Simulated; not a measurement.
# How the valence spectrum of KClO₃ changes with photon energy

KClO₃, trigonal, space group R3m (No. 160), a = 5.824 Å and c = 9.105 Å. Calculated with the LDA functional (a plane-wave cutoff of 420 eV and 6 × 6 × 6 k-points); the density of states was taken on 10 × 10 × 10 k-points. Each shell's density of states is weighted with its atomic cross section and its angular factor (unpolarised light, analyser at 45°) and broadened (Gaussian of 0.2 eV, Lorentzian of 0.2 eV growing by 0.08 eV per eV of depth).

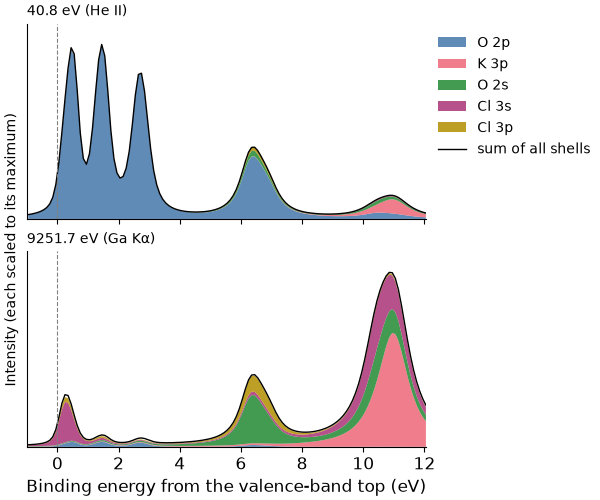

At 40.8 eV the plotted intensity is almost purely O 2p (91 %). At 9251.7 eV the plotted intensity is a mix of K 3p (38 %), O 2s (27 %) and Cl 3s (24 %). The share of K 3p grows the most on going to the higher photon energy. Between 40.8 and 9251.7 eV the cross section per electron falls by a factor of 3.0 × 10⁷ for O 2p and of 93000 for K 3p. Another strong line lies outside the plot: K 3s at 27.2 eV (with 9251.7 eV photons). Deeper filled states (mostly O 2s, near 18.7 eV) aren't shown.

Kohn–Sham levels stand in for ionisation energies here, which is an approximation. Whether KClO₃ takes this structure at room conditions isn't tested here.

Cost of the run (SCF, bands and DOS, LDA, KClO3, 5 atoms, k-mesh 6×6×6, cutoff 420 eV, dense mesh 10×10×10): 22 s of wall time on 2 threads of Arm Neoverse V2, shared host.
